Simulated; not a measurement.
# Fermi surface of ScH₃ (I4/mmm)

```
Sc H
1.0
    -1.66078    1.66078    2.44382
     1.66078   -1.66078    2.44382
     1.66078    1.66078   -2.44382
Sc H
1 3
Direct
  0.00000 0.00000 0.00000
  0.75000 0.25000 0.50000
  0.25000 0.75000 0.50000
  0.50000 0.50000 0.00000
```

The calculation used DFT PBE, scalar-relativistic, plane waves, PAW; levels and slopes on a dense k mesh at the converged density. No spin polarisation. The levels come from a k mesh of 24×24×24 points. The geometry was not relaxed. The cell comes from a database of computed structures, not from a measurement.

## 1. The sheets

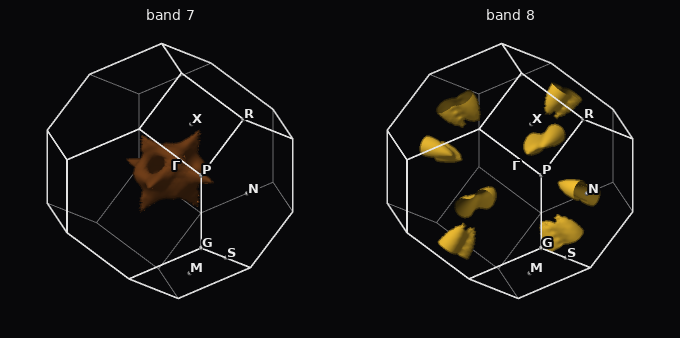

The figure shows the computed Fermi surface of this crystal. Each panel holds one band. The brighter face of a sheet looks towards empty states.

Question: What does each sheet look like, and where are the electron and hole pockets?

Answer: Two bands cross the Fermi level; this is a three-dimensional metal.

Band 7: one hole pocket in a ring or shell around Γ (2.1 % of the zone).
Band 8: four electron pockets centred at N (each 0.51 % of the zone).
A pocket cut by a face of the zone is counted once with the part on the opposite face.

## 2. Weight on the atoms

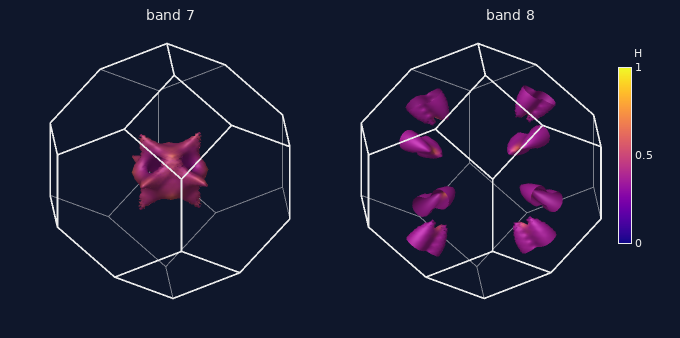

Fermi surface of this crystal, coloured by the weight of the states on H (Voronoi cells).

Question: On which elements do the states at the Fermi level lie?

Answer: Band 7: Sc (57 %) and H (43 %). Band 8: Sc (62 %) and H (38 %).

## 3. Speeds

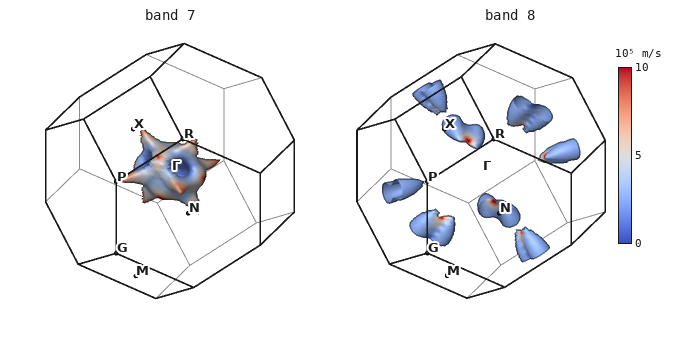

Fermi surface of this crystal, coloured by the Fermi speed.

Question: How fast are the electrons on each sheet?

Answer: Band 7: 1.4 to 8.4 × 10⁵ m/s over most of the sheet, 3.6 × 10⁵ m/s on average over states. Band 8: 1.9 to 6.7 × 10⁵ m/s over most of the sheet, 3.0 × 10⁵ m/s on average over states.

## 4. Cuts and bands

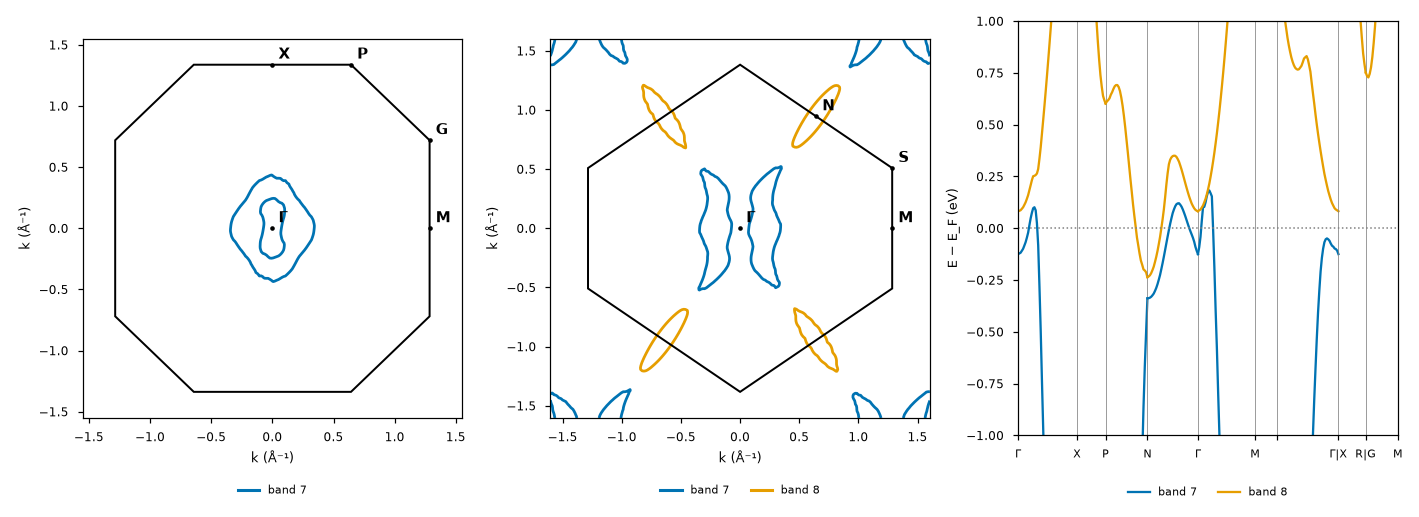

This crystal: cuts through the Fermi surface in the plane through Γ, M and X and the plane through Γ, M and N, and the bands that cross the Fermi level.

Question: For each band, read its level at the labelled points (eV from the Fermi level).

Answer:
| band | Γ | M | X | P | N |
| --- | --- | --- | --- | --- | --- |
| band 7 | −0.12 | below | below | below | −0.34 |
| band 8 | +0.08 | above | above | +0.60 | −0.24 |

Negative values are filled states; "above" and "below" lie outside the plotted window.

The mesh is coarse (steps of 0.11 Å⁻¹). Necks and pockets thinner than about two mesh steps aren't resolved, so separate pockets may in truth be joined.

Time for the whole run: 34 s on 1 thread of Arm Neoverse N1, on a shared host, peak memory 0.44 GiB.
